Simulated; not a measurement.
## Run report: LaOF, single-point calculation

- system: LaOF (6 atoms in the cell)
- method: DFT PBE, scalar-relativistic, plane waves, PAW, no spin polarisation

The structure derives from an entry of the Crystallography Open Database. Figures and captions count atoms from 1; the log counts them from 0 in places.

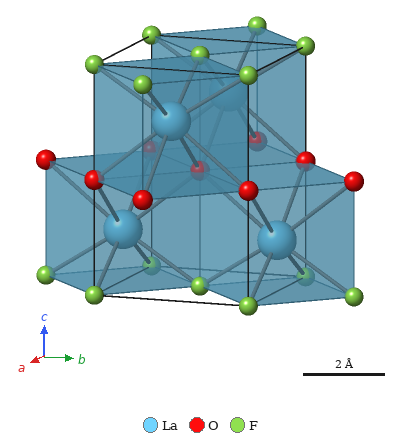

**Figure 1.** The structure as given in the input (polyhedral view of the cell of the calculation, seen slightly off an axis; polyhedra are completed across the faces of the cell). An atom can appear more than once, as a periodic image.

## Input
```yaml
crystal:
  lattice:
    - [4.091, 0.0, 0.0]
    - [0.0, 4.091, 0.0]
    - [0.0, 0.0, 5.852]
  atoms:
    - { symbol: La, position: [0.0, 0.5, 0.778] }
    - { symbol: La, position: [0.5, 0.0, 0.222] }
    - { symbol: O, position: [0.0, 0.0, 0.5] }
    - { symbol: O, position: [0.5, 0.5, 0.5] }
    - { symbol: F, position: [0.0, 0.0, 0.0] }
    - { symbol: F, position: [0.5, 0.5, 0.0] }
basis:
  ecutwfc: 420
  fft_grid_basis: typed
kpoints:
  mp_grid: { grid: [6, 6, 4] }
hamiltonian:
  xc: pbe
  pseudopotentials: { kind: paw }
scf:
  occupations: { method: gaussian, width: 0.05 }
output:
  forces: true
  stress: true
  eigenvalues: true
  bader: true
  write_density: true
  volumetric_format: npy
  elf: true
```

Launch command:
```bash
dft run input.yaml --threads 2 --pin off --max-ram 4096MiB --backend cpu --events-out ev --progress --plain --runs-dir out
```

## The program's output
```
Engine: dft, aarch64-unknown-linux-gnu
Pseudopotentials: kind: paw
Pseudopotential: La, paw, valence charge 11, recommended cutoff 420 eV (normal), La.paw
Pseudopotential: O, paw, valence charge 6, recommended cutoff 420 eV (normal), O.paw
Pseudopotential: F, paw, valence charge 7, recommended cutoff 420 eV (normal), F.paw
Functional definition: PBE
  parameter kappa = 0.804
  parameter beta = 0.06672455060314922
  exchange = pbe_x(kappa = kappa, mu = beta*pi^2/3)
  correlation = pbe_c(beta = beta)
Crystal: 6 atoms, lattice volume = 97.941 Å³
Basis set: ecut = 420 eV, 1907 PW (Γ), exchange–correlation on 60×60×80 points (8 copies of the dense FFT grid, shifted against one another)
Bands: 30, of which v1, the nominal top of the filled ones, is band 24 counted from 1 (23 counted from 0)
Symmetry: 16 space group operations
Space group: P4/nmm (ITA 129), of the structure as read, at distance tolerance 4.6e-5 Å
k-points: 30 of 144
Non-local potential: La, projectors of the file, l = 0: 3, l = 1: 2, l = 2: 2, l = 3: 3
Non-local potential: O, projectors of the file, l = 0: 2, l = 1: 2, l = 2: 1
Non-local potential: F, projectors of the file, l = 0: 2, l = 1: 2, l = 2: 1
PAW form: soft (Blöchl's): semilocal exchange-correlation on the pseudo side does not see the compensation charge
PAW one-centre angular grid: La, 590 points (default); XC on 64 Gauss nodes
PAW one-centre angular grid: O, 110 points (default); XC on 64 Gauss nodes
PAW one-centre angular grid: F, 110 points (default); XC on 64 Gauss nodes
Initial density: superposition of atomic densities (neutral atoms: chi_scale 0, normalization atom), corrected by the library's trained network
Initial wavefunctions: pseudopotential atomic-orbital guess
Functional: x = pbe(κ = 0.804, μ = 0.2195149727645171), c = pbe(β = 0.06672455060314922)
SCF iter   1: F=—  HF=-15261.257515 eV  |F-HF|=—  |Δ(HF+E_count)|=         —  Δρ=6.21e-3  dr2=7.18e-2  ethr=1.77e-3  ⟨swp⟩=6.2  Hψ=3913  notcnv=0
preconditioner: auto → Resta (q_TF=auto, 2.423 Å⁻¹)  ε∞=5.2  [insulator: Δε(μ)=2.051 eV  Ē_g=11.585 eV  σ=0.050 eV  W_gap=1.00  n_scr=20 (ndim 8)  ℏωp=23.7 eV  f_vac=0.061  D(μ)=0.00/eV (n_scr^D=0)  ε∞_Penn≈5.2]
SCF iter   2: F=—  HF=-15261.248878 eV  |F-HF|=—  |Δ(HF+E_count)|=   8.64e-3  Δρ=4.57e-3  dr2=1.42e-2  ethr=1.49e-4  ⟨swp⟩=3.3  Hψ=1797  notcnv=0  defer=32
SCF iter   3: F=—  HF=-15261.246759 eV  |F-HF|=—  |Δ(HF+E_count)|=   2.12e-3  Δρ=1.48e-3  dr2=5.28e-3  ethr=2.95e-5  ⟨swp⟩=3.1  Hψ=1403  notcnv=0  defer=37
SCF iter   4: F=—  HF=-15261.246039 eV  |F-HF|=—  |Δ(HF+E_count)|=   7.20e-4  Δρ=9.15e-4  dr2=1.32e-3  ethr=1.10e-5  ⟨swp⟩=2.3  Hψ=1525  notcnv=0  defer=35
SCF iter   5: F=—  HF=-15261.245744 eV  |F-HF|=—  |Δ(HF+E_count)|=   2.95e-4  Δρ=2.18e-4  dr2=1.00e-4  ethr=2.76e-6  ⟨swp⟩=2.4  Hψ=1543  notcnv=0  defer=39
SCF iter   6: F=—  HF=-15261.245678 eV  |F-HF|=—  |Δ(HF+E_count)|=   6.56e-5  Δρ=5.32e-5  dr2=3.82e-6  ethr=2.08e-7  ⟨swp⟩=2.0  Hψ=1561  notcnv=0  defer=52
SCF iter   7: F=—  HF=-15261.245682 eV  |F-HF|=—  |Δ(HF+E_count)|=   4.17e-6  Δρ=1.07e-5  dr2=1.22e-7  ethr=7.96e-9  ⟨swp⟩=2.0  Hψ=1486  notcnv=0  defer=52
SCF iter   8: F=-15261.245683 eV  HF=-15261.245683 eV  |F-HF|=1.63e-8  |Δ(HF+E_count)|=   2.98e-7  Δρ=2.55e-6  dr2=5.95e-9  ethr=2.08e-10  ⟨swp⟩=14.2  Hψ=4620  notcnv=0
SCF 1 converged in 8 iterations: F = -15261.245683 eV  dr2 = 5.95e-9
  greatest PAW one-centre occupation: 0.972 electrons in one spin orbital (limit 2), on the La atom at site 1 (counted from 0), in its partial waves of l = 0
SCF converged after 8 iterations
Free energy (F): -15261.245683 eV
Harris-Foulkes:  -15261.245683 eV  (|F-HF|=1.63e-8)
Internal energy: -15261.245683 eV  (E = F + TS)
E sigma→0 (E₀):  -15261.245683 eV
Fermi energy:    10.887606 eV
--- Per-component energies (eV) ---
  E_band       = -113.401515
  E_kinetic    = 1144.879135
  E_local      = -2521.865116  (includes V_loc(G=0)·N_el)
  E_nonlocal   = 437.396729
  E_hartree    = 924.161542
  E_xc         = -586.701845
  E_vxc        = -688.978012  (∫ρ·V_xc dr)
  E_paw        = -11551.936821  (= ΣΔE_a)
  E_vpaw       = -333.167570  (= ΣTr[D̂ρ^β])
  E_aug_tail   = 0.008991  (compensation charges beyond the density's cutoff)
  E_ewald      = -3107.188298
  E_smearing   = -0.000000  (= −TS)
  E_closure    = 0.000000  (closes the sum)
  Σ components = -15261.245683   (vs F -15261.245683, Δ=0.00e0)
--- Forces (eV/Å), atoms counted from 1 ---
  atom   1  La    -0.00000000     0.00000000    -8.13999945
  atom   2  La     0.00000000     0.00000000     8.13999945
  atom   3  O     -0.00000000     0.00000000     0.00000000
  atom   4  O      0.00000000     0.00000000    -0.00000000
  atom   5  F      0.00000000     0.00000000    -0.00000000
  atom   6  F     -0.00000000     0.00000000     0.00000000
  max |Σ_I F_I| component: 1.78e-15 eV/Å
--- Stress (GPa, compression-positive) ---
        5.293772       0.000000       0.000000
        0.000000       5.293772       0.000000
        0.000000       0.000000     -11.895128
  P = ⅓ Tr σ = -0.4359 GPa (-4.359 kbar)
--- Band table (eV; the first three rows and the last of 30) ---
  k-point 0: bands = ["-22.3560", "-21.9966", "-16.2546", "-16.2363", "-7.0452", "-6.2306", "-6.2306", "-5.6454", "-5.6454", "-5.5159", "-5.1959", "-3.9313", "1.8724", "1.9097", "2.0061", "2.0061", "2.6927", "2.6927", "7.9997", "7.9997", "8.1806", "8.3509", "9.7795", "9.7795", "12.2561", "12.2867", "12.7138", "12.7778", "12.7778", "13.0104"]
  k-point 1: bands = ["-22.3437", "-22.0107", "-16.2510", "-16.2361", "-7.0908", "-6.2036", "-6.2036", "-5.6780", "-5.6780", "-5.4308", "-5.2045", "-3.9817", "1.9403", "1.9777", "2.0377", "2.0377", "2.6710", "2.6710", "7.9204", "7.9786", "7.9786", "8.1394", "9.8092", "9.8092", "12.2558", "12.2914", "12.8095", "12.8095", "12.9482", "12.9932"]
  k-point 2: bands = ["-22.3302", "-22.0259", "-16.2473", "-16.2360", "-7.1332", "-6.1728", "-6.1728", "-5.7142", "-5.7142", "-5.3443", "-5.2130", "-4.0366", "2.0100", "2.0484", "2.0720", "2.0720", "2.6463", "2.6463", "7.6778", "7.9372", "7.9592", "7.9592", "9.8370", "9.8370", "12.2555", "12.3708", "12.8776", "12.8776", "12.9257", "12.9257"]
  k-point 29: bands = ["-22.0140", "-22.0140", "-16.5965", "-16.5965", "-7.0663", "-7.0663", "-6.0485", "-6.0485", "-5.3940", "-5.3940", "-4.3361", "-4.3361", "2.0562", "2.0562", "2.4473", "2.4473", "3.0043", "3.0043", "7.6460", "7.6460", "8.5159", "8.5159", "9.9619", "9.9619", "11.8068", "11.8068", "12.7259", "12.7259", "12.7338", "12.7338"]
--- Bader charges: 6 sites ---
  site symbol  charge [e]  shift [e]
     0     La      2.1105     0.0000
     1     La      2.1105     0.0000
     2      O     -1.2984     0.0000
     3      O     -1.2984     0.0000
     4      F     -0.8121     0.0000
     5      F     -0.8121     0.0000
  estimated error of the sums over rays = 3.4e-4 e
```

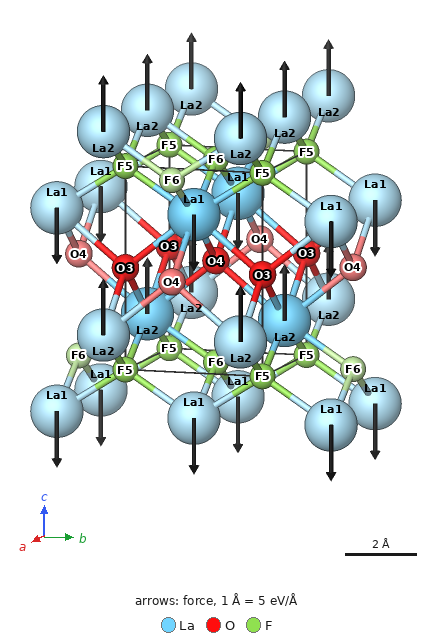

**Figure 2.** Forces on the atoms as black arrows (ball-and-stick view of the cell of the calculation, seen slightly off an axis; neighbours outside the cell are drawn fainter; atoms are numbered from 1 in the order of the input). The largest act on La1, La2 (8.14 eV/Å). The geometry is not a stationary point of this energy.

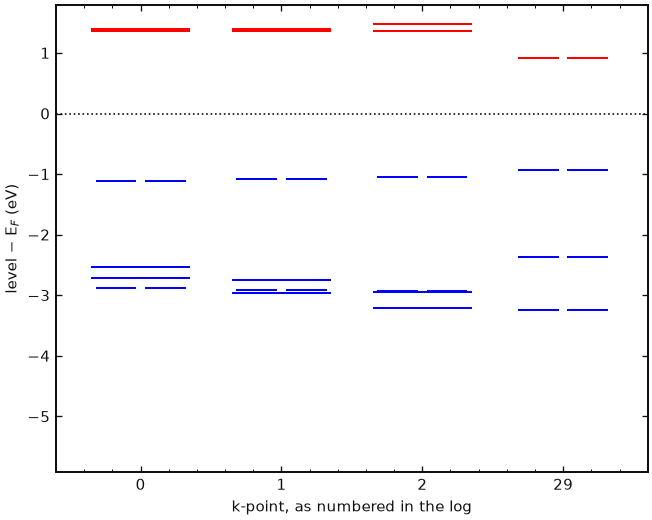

**Figure 3.** Kohn–Sham levels near the Fermi level (dotted) at the few k-points that the log prints; levels within 0.02 eV of each other stand side by side. Among these points the highest filled and lowest empty levels are 1.84 eV apart, which is the gap on the mesh.

## Summary

| quantity | value |
| --- | --- |
| outcome | converged |
| space group (tolerance 0.01 Å) | P4/nmm (129) |
| electrons treated | 48 |
| free energy | −15261.2457 eV |
| Fermi energy | 10.888 eV |
| gap on the k-point mesh | 1.84 eV |
| pressure | −0.44 GPa |
| largest force (length of the vector) | 8.140 eV/Å |
| hardware | 2 threads of Arm Neoverse N1, 98 GiB of memory available, shared host |
| wall time | 27 s (CPU time 52 s) |
| peak memory | 0.4 GiB |
